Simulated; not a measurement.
**F_O (−1) in a 96-atom cell of HfO2 (P2_1/c)**

Wanted: the geometry of F_O at charge −1 in HfO2 (P2_1/c), and the states that it brings. We take a cell of 96 host atoms with 1 O taken out and 1 F put in.

Calculated with an electronic-structure code; plane-wave PAW DFT, r2SCAN; relaxation and single points of a defect supercell at fixed charge in a uniform background.

**1. Starting point**

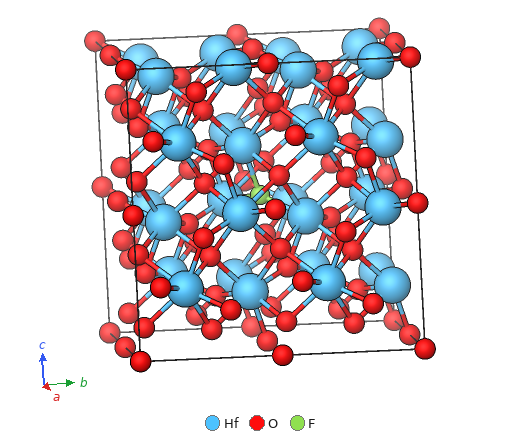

The starting structure, seen slightly off an axis (hafnium blue, oxygen red, fluorine green). Bonds to atoms that aren't drawn are left out. Some periodic images of atoms are drawn too.

The cell holds 96 atoms: 32 Hf, 63 O and 1 F. Cell: a = 10.229 Å, b = 10.363 Å, c = 10.593 Å, α = 90.0°, β = 99.5°, γ = 90.0°. It derives from HfO2 (space group P2_1/c). Nearest the centre at fractional (0.535, 0.583, 0.422): F84 at 0.00 Å, Hf73 at 2.04 Å, Hf2 at 2.05 Å, Hf88 at 2.14 Å, O91 at 2.53 Å, O22 at 2.57 Å, O81 at 2.79 Å, O93 at 2.79 Å. The cell carries charge −1.

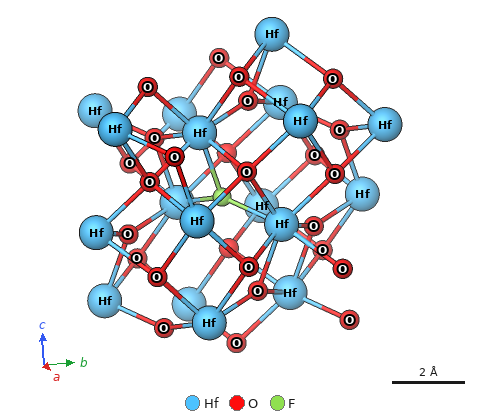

The atoms within 5 Å of the centre.

Known beforehand: the electronic dielectric constant, principal values (4.68, 5.06, 5.10), and the static one, principal values (15.30, 19.46, 21.76), computed on the host (DFPT, PBEsol, on the r2SCAN cell), and a cell off the functional's own equilibrium shifts the ionic part.

The cell's shortest repeat is 10.2 Å.

The run is spin-polarised, with the moment locked to 2 μB.

**2. Relaxing the atoms, r2SCAN**

Each atom starts 0.05 Å or so off its site in a random direction. Forces are taken at one point at (¼, ¼, ¼). The cell holds 1 electron more than the neutral one, with a uniform background that keeps it neutral on the whole. The moment is locked at 2 μB to get this spin state; other moments, where tried, are runs of their own.

Contents of qm1_M2.relax/input.yaml:

```yaml
crystal:
  lattice:
    - [5.11472524, 0.0, 0.00439096]
    - [0.0, 5.18131434, 0.0]
    - [-0.8752188, 0.0, 5.22383757]
  atoms:
    - { symbol: Hf, position: [0.27617734, 0.45817284, 0.70826142] }
    - { symbol: Hf, position: [0.72382266, 0.95817284, 0.79173858] }
    - { symbol: Hf, position: [0.72382266, 0.54182716, 0.29173858] }
    - { symbol: Hf, position: [0.27617734, 0.04182716, 0.20826142] }
    - { symbol: O, position: [0.44799697, 0.74237157, 0.97842192] }
    - { symbol: O, position: [0.55200303, 0.24237157, 0.52157808] }
    - { symbol: O, position: [0.55200303, 0.25762843, 0.02157808] }
    - { symbol: O, position: [0.44799697, 0.75762843, 0.47842192] }
    - { symbol: O, position: [0.06994267, 0.33347536, 0.34426322] }
    - { symbol: O, position: [0.93005733, 0.83347536, 0.15573678] }
    - { symbol: O, position: [0.93005733, 0.66652464, 0.65573678] }
    - { symbol: O, position: [0.06994267, 0.16652464, 0.84426322] }
  supercell: [2, 2, 2]
  defects: [{ substitution: { at: 83, symbol: F } }]
total_charge: -1
basis:
  ecutwfc: 500
  xc_grid: 2
hamiltonian:
  xc: r2scan
  pseudopotentials: { kind: paw, paw: { folder: soft_1 } }
kpoints:
  mp_grid: { grid: [1, 1, 1], shift: [0.25, 0.25, 0.25] }
magnetization:
  spin_polarized: true
  initial_magnetization: 2
  spin_locking: { lock_magnetization: hard }
scf:
  occupations: { method: fixed }
  max_iter: 80
output:
  forces: true
  charged_corrections:
    epsilon: [[5.04, 0.0, 0.14], [0.0, 5.06, 0.0], [0.14, 0.0, 4.74]]
    static_epsilon: [[21.35, 0.0, 1.58], [0.0, 19.46, 0.0], [1.58, 0.0, 15.71]]
relax:
  f_tol: 0.02
  max_steps: 80
  random_displacement: { amplitude: 0.05, seed: 3103 }
checkpoint:
  write: "../qm1_M2.relax.run"
  compress: false
  write_wavefunctions: true
  write_every: 100000
```

Started as:

```
$ dft run input.yaml --threads 32 --pin off --max-ram 56524MiB --backend cuda --events-out ev --progress --plain --runs-dir out --max-vram 78GiB
```

The program printed:

```text
Warning: This run holds its total moment fixed (magnetization.spin_locking.lock_magnetization: hard) and mixes its density by anderson or broyden (scf.mixing.algorithm, typed or taken by auto). Slabs  [...]
Engine: dft, aarch64-unknown-linux-gnu
[...]
Pseudopotential: Hf, paw, valence charge 26, recommended cutoff 500 eV (meta_gga), soft_1/Hf.paw
Pseudopotential: O, paw, valence charge 6, recommended cutoff 500 eV (meta_gga), soft_1/O.paw
Pseudopotential: F, paw, valence charge 7, recommended cutoff 500 eV (meta_gga), soft_1/F.paw
Functional definition: r2SCAN
[...]
Crystal: 96 atoms, lattice volume = 1107.655 Å³
Basis set: ecut = 500 eV, 28081 PW (Γ), exchange–correlation on 150×160×160 points (8 copies of the dense FFT grid, shifted against one another)
[...]
SCF iter   1: F=—  HF=-540305.897179 eV  |F-HF|=—  |Δ(HF+E_count)|=         —  Δρ=5.16e-2 (↑5.06e-2 ↓5.16e-2)  dr2=1.14e2  dr2_τ=1.51e0  dr2_m=5.14e-2  M=2.000 μB ∫|m|=2.021 μB  β_m=1.20  ethr=3.10e-3 [...]
[...]
spin=Collinear: Resta preconditioning applied to the charge; magnetization (m = ρ↑ − ρ↓) channel mixes plain (no charge-response kernel on spin).
SCF iter   2: F=—  HF=-540292.285880 eV  |F-HF|=—  |Δ(HF+E_count)|=    1.36e1  Δρ=3.05e-2 (↑3.04e-2 ↓3.05e-2)  dr2=3.95e1  dr2_τ=4.86e-1  dr2_m=2.78e-3  M=2.000 μB ∫|m|=2.084 μB  β_m=1.20  ethr=3.10e- [...]
[...]
SCF iter  20: F=-540287.783008 eV  HF=-540287.783008 eV  |F-HF|=2.58e-7  |Δ(HF+E_count)|=   2.19e-6  Δρ=7.12e-6 (↑7.12e-6 ↓5.29e-6)  dr2=2.42e-6  dr2_τ=3.92e-8  dr2_m=6.33e-8  M=2.000 μB ∫|m|=2.136 μB [...]
SCF 1 converged in 20 iterations: F = -540287.783008 eV  dr2 = 2.42e-6
[...]
SCF 2 converged in 10 iterations: F = -540290.144560 eV  dr2 = 7.15e-5
[...]
SCF 3 converged in 9 iterations: F = -540290.831661 eV  dr2 = 3.73e-5
[...]
SCF 7 converged in 2 iterations: F = -540290.890229 eV  dr2 = 4.19e-8
[...]
```

Elapsed: 18 s, on 1 × NVIDIA GB200 with 32 threads of Arm Neoverse V2, shared host; peak memory 4.2 GiB; 54 s of CPU time.

Step by step:

```csv
step,energy less that of the first step (eV),largest force component (eV/Å)
1,0.0000,4.0325
2,-2.3616,0.9485
3,-3.0487,0.3948
4,-3.0846,0.2187
5,-3.1064,0.0391
6,-3.1072,0.0149
```

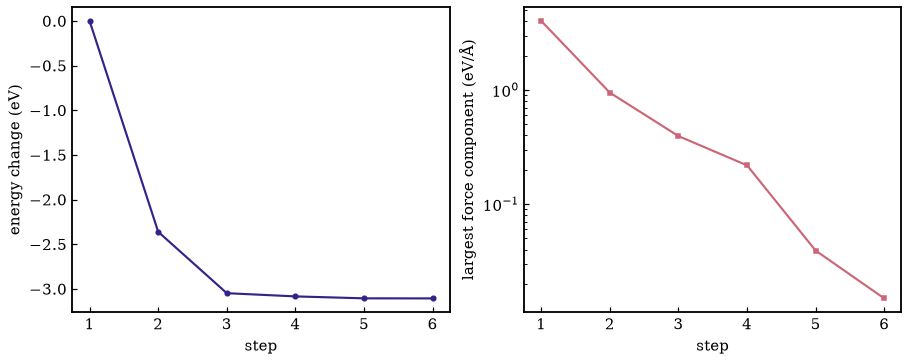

Energy and largest force along the relaxation.

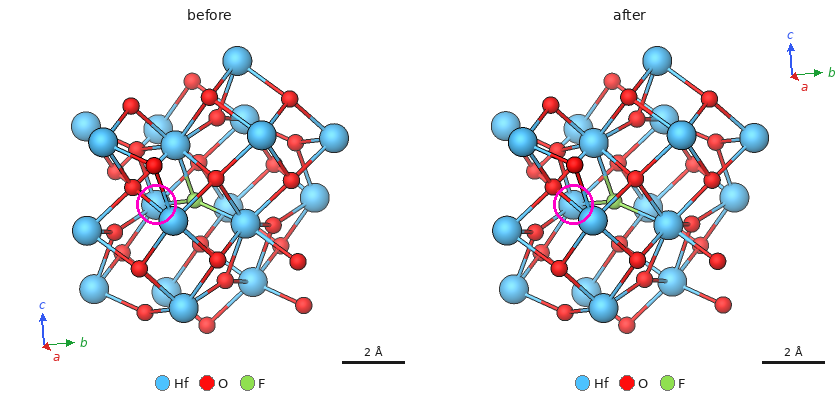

Before and after: the atoms that start within 5 Å of the centre. Hf2, which moves most, is ringed if it is among them.

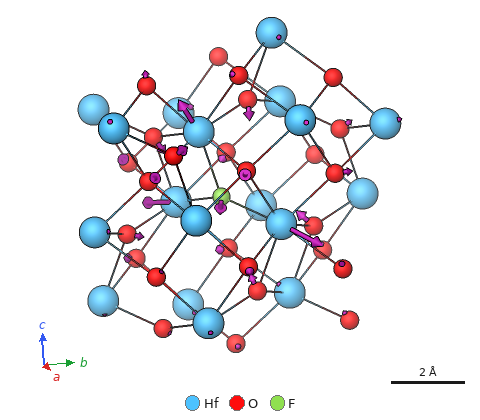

Displacements in the relaxation from the typed sites near the centre, exaggerated, the mean shift taken out; the longest in the cell stands for 0.15 Å.

The atoms that moved most (Å, from the sites as typed, ahead of the random displacement, the mean shift of all atoms taken out):

```csv
atom,dx,dy,dz,length
Hf2,-0.129,-0.070,-0.013,0.147
Hf73,0.082,0.090,-0.049,0.131
O91,-0.106,0.006,-0.024,0.109
Hf88,0.029,-0.046,0.077,0.095
F84,-0.042,0.000,-0.047,0.063
O53,-0.047,0.030,0.007,0.057
O5,-0.052,-0.013,0.008,0.054
O35,0.003,-0.039,0.037,0.054
```

The largest force component ends at 0.0149 eV/Å, within the tolerance of 0.02 eV/Å. The energy fell by 3.11 eV, counted from the randomly displaced start.

Neighbours of F84 at the end:

```csv
atom,distance (Å)
Hf2,2.159
Hf73,2.180
Hf88,2.288
O91,2.486
O22,2.543
O81,2.713
O35,2.753
O11,2.776
O93,2.781
```

**3. Levels and charges at this geometry**

The relaxed structure is kept and the sampling changed to a 2×2×2 shifted mesh. This run also reports how far each state near the gap is spread, and the spin density at the nuclei.

The sampling is now a 2×2×2 shifted mesh.

Contents of qm1_M2.point/input.yaml:

```yaml
crystal:
  checkpoint: "../qm1_M2.relax.run"
  host: checkpoint
total_charge: -1
basis:
  ecutwfc: 500
  xc_grid: 2
hamiltonian:
  xc: r2scan
  pseudopotentials: { kind: paw, paw: { folder: soft_1 } }
kpoints:
  mp_grid: { grid: [2, 2, 2], shift: [0.5, 0.5, 0.5] }
magnetization:
  spin_polarized: true
  initial_magnetization: 2
  spin_locking: { lock_magnetization: hard }
scf:
  occupations: { method: fermi_dirac, width: 0.01 }
  max_iter: 80
output:
  forces: true
  eigenvalues: true
  charged_corrections:
    epsilon: [[5.04, 0.0, 0.14], [0.0, 5.06, 0.0], [0.14, 0.0, 4.74]]
    static_epsilon: [[21.35, 0.0, 1.58], [0.0, 19.46, 0.0], [1.58, 0.0, 15.71]]
    defect_position: [0.534971, 0.583262, 0.422132]
  eigenstates: { localisation: true }
  populations: true
  efg: {}
checkpoint:
  read: "../qm1_M2.relax.run"
  write: "../qm1_M2.point.run"
  compress: false
  write_wavefunctions: false
  write_every: 100000
```

The program printed:

```text
[...]
crystal.checkpoint: the structure is that of <dir>, a `relax` run, at its step 6: its result, under r2scan at a charge of -1 e; 96 atoms read, 0 with a starting moment; crystal.structure_sha256 for th [...]
Hf: output.efg is read without spin–orbit coupling, which moves field gradients at and beside such atoms by some per cent and up to a factor of two; PAW files take it under magnetization.noncollinear  [...]
[...]
Crystal: 96 atoms, lattice volume = 1107.655 Å³
Basis set: ecut = 500 eV, 28081 PW (Γ), exchange–correlation on 150×160×160 points (8 copies of the dense FFT grid, shifted against one another)
Bands: 732, of which v1, the nominal top of the filled ones, is band 609 counted from 1 (608 counted from 0)
[...]
k-points: 4 of 8 (time reversal used)
[...]
SCF 1 converged in 17 iterations: F = -540290.865791 eV  dr2 = 2.58e-8
[...]
SCF converged after 17 iterations
[...]
--- Löwdin populations: 96 sites ---
[...]
spilling = 0.002697 (of n_electrons = 1218.000000)
[...]
```

Wall time 19 s (1 × NVIDIA GB200 with 32 threads); peak memory 5.4 GiB.

Under r2SCAN at a 2×2×2 shifted mesh the largest force component on this structure is 0.08 eV/Å.

From eigenstates.tsv, first k-point; energies on the run's zero. The participation number counts the atoms that a state is spread over, of 96; bands count from 0.

```csv
spin,band,energy (eV),occupation,participation,largest share on,share
down,602,12.110,1.00,41.7,O10,0.06
down,603,12.148,1.00,43.6,O57,0.05
down,604,12.212,1.00,60.3,O34,0.03
down,605,12.258,1.00,37.2,O33,0.04
down,606,12.421,1.00,19.6,O46,0.08
down,607,12.476,1.00,22.1,O24,0.06
down,608,17.386,0.00,59.4,Hf73,0.04
down,609,17.460,0.00,62.3,Hf61,0.03
down,610,17.573,0.00,67.8,Hf26,0.03
down,611,17.721,0.00,57.6,Hf73,0.05
down,612,17.750,0.00,64.7,Hf2,0.04
up,604,12.209,1.00,60.6,O34,0.03
up,605,12.257,1.00,37.2,O33,0.04
up,606,12.421,1.00,19.6,O47,0.08
up,607,12.476,1.00,22.1,O24,0.06
up,608,17.262,1.00,48.4,Hf2,0.06
up,609,17.349,1.00,56.7,Hf61,0.04
up,610,17.492,0.02,65.7,Hf49,0.03
up,611,17.635,0.00,55.7,Hf2,0.06
up,612,17.645,0.00,54.7,Hf73,0.06
up,613,17.699,0.00,55.0,Hf2,0.05
up,614,17.736,0.00,59.2,Hf85,0.04
```

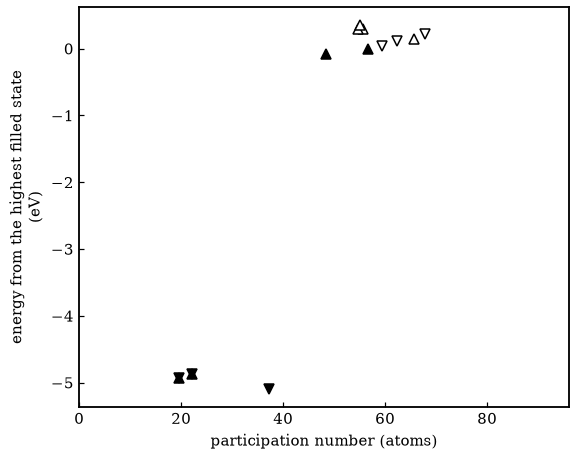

States next to the filling edge at the first k-point: energy against spread. Filled marks are occupied, open marks empty; triangles up and down are the spins.

The largest moments in the atoms' spheres: Hf2 0.04, Hf73 0.03, Hf40 0.03, Hf25 0.03, Hf50 0.03, Hf75 0.02 μB.

Isotropic hyperfine couplings from the contact spin densities (Fermi contact term with core polarisation, no dipolar part), the largest:

```csv
atom,isotope,distance from the centre (Å),contact spin density (e/Å³),A (MHz)
Hf2,177Hf,2.20,-0.606,-8.1
Hf73,177Hf,2.17,-0.411,-5.5
Hf25,177Hf,4.28,-0.317,-4.3
Hf50,177Hf,3.57,-0.295,-4.0
Hf75,177Hf,5.19,-0.218,-2.9
Hf40,177Hf,4.82,-0.207,-2.8
Hf63,177Hf,4.98,-0.194,-2.6
Hf1,177Hf,5.46,-0.171,-2.3
Hf27,177Hf,3.70,-0.163,-2.2
Hf61,177Hf,5.83,-0.162,-2.2
```

From the caveats of place-levels on the r2SCAN run of this state at a 2×2×2 shifted mesh, each cut to its opening words:

- charge −1 (2 μB): it parts from the run at its places by a charge that spreads by about 4.2 Å along one vector (1.7 Å or more is wide), by its potential at epsilon [[5.04, 0, [...]
- charge −1 (2 μB): its displacements don't fall off away from the defect: farther atoms stand 0.015 Å off the host's places
- charge −1 (2 μB): its moments are held at its close (magnetization.spin_locking), by a field of 0.069 eV a Bohr magneton, and its energy and levels are of the state that this [...]
- charge −1 (2 μB): flagged: stability check not made

**4. Summary of results**

| Property | Result |
| --- | --- |
| charge | −1 |
| total moment | 2.00 μB, locked in the input |
| energy over the lowest state of this charge, uncorrected | 0.10 eV |
| energy gained in the first finished relaxation of this state as set up | 3.11 eV, from the randomly displaced start |
| largest displacement from the ideal sites | 0.15 Å |
| neighbours of F84 | Hf 2.16, Hf 2.18, Hf 2.29, O 2.49, O 2.54, O 2.71, O 2.75 Å |
| move of F84 off its site | 0.06 Å |
| states at the filling edge | filled in part |

What this shows: At charge −1 the cell relaxes by 3.11 eV from its start (a figure that depends in part on that start) in its first finished relaxation; after the last one (r2SCAN) atoms stand up to 0.15 Å from the ideal sites. place-levels (r2SCAN) holds charge −1 at 0 μB (lowest) and 2 μB (0.09 eV over the lowest), and puts (0/−1) at 4.66 eV (with band filling) above the valence top, with a gap of 4.60 eV. Another run of this charge, with another spin or start, lies 0.10 eV lower under r2SCAN at a 2×2×2 shifted mesh, a margin that sampling or further relaxation can turn. The energy fell by 3.107 eV from the randomly displaced start; against the sites as typed, Hf2 ends farthest off, by 0.15 Å, once the mean shift is taken out. Under r2SCAN at a 2×2×2 shifted mesh, some levels at the filling edge are filled in part, under a smearing of 0.01 eV. Under r2SCAN the spin or a carrier reads as spread out; as far as it is, those hyperfine couplings shrink as the cell grows and aren't those of a centre alone. Keep in mind: r2SCAN makes the gap too small and tends to spread out bound carriers; spin–orbit coupling, which can matter with heavy atoms, is left out.

[Logs are printed without paths, hosts, clocks, repeated set-up lines and the standing remarks that a program may print on its own settings, such as how far it seeks lower states.]

[Hosts, paths, dates, database ids (printed as entryN), source tags and the programs' standing remarks are cut or masked in the printed files.]

[A defect's name tells the site on which it was built; relaxed atoms can leave that site.]

[For some hosts the program warned that the k-mesh of the response run may be too coarse for force constants and the static dielectric constant; such warnings are not shown here.]
